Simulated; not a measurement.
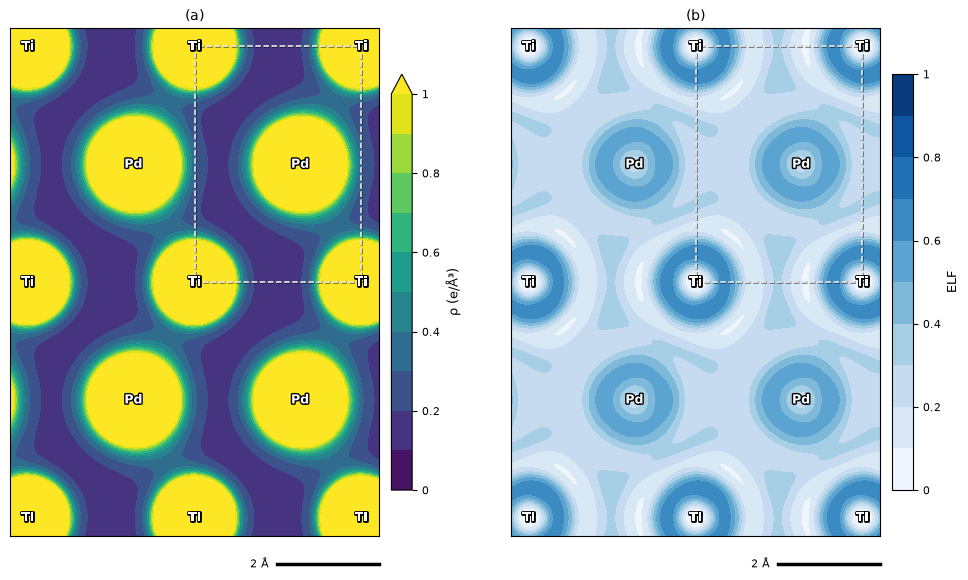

*TiPd. (a) valence pseudo-density; (b) electron localisation function on the (11̄0) plane of the conventional cell.*

Space group P4mm; changed on purpose from its base cell (mode 5 frozen in at -0.297 Å, equal normal strain along x, y and z +0.0250); not relaxed (largest force 0.7 eV/Å); computed pressure about −3 GPa in this cell; computed without spin polarisation.

Method: DFT PBE, scalar-relativistic, plane waves, PAW.

Core electrons are frozen (PAW), and the valence fields are smoothed inside the atomic spheres.

### Interpret the plot.

The section cuts through Ti and Pd sites. Ti–Pd (2.59 Å): ρ is about 0.36 e/Å³ halfway; the ELF is about 0.30 at the midpoint (no shared electron pair shows on this line). Between the atoms the lowest density in this plane is 0.14 e/Å³. The features right at Ti and Pd lie inside the PAW spheres, where the map follows smoothed inner orbitals and isn't to be read closely.

### Does the calculation make it a metal, or give it a gap?

It is metallic or semimetallic at this level of theory: no gap opens.

The PBE single point behind this (2 atoms in its input) needed 56 s of wall time on one thread of Arm Neoverse N1, with a peak memory of 0.51 GiB. The command was `dft run input.yaml --threads 1 --pin off --max-ram 2048MiB --backend cpu --events-out ev --progress --plain --runs-dir out`. The host was shared, so the time is rough. The program was a development build.
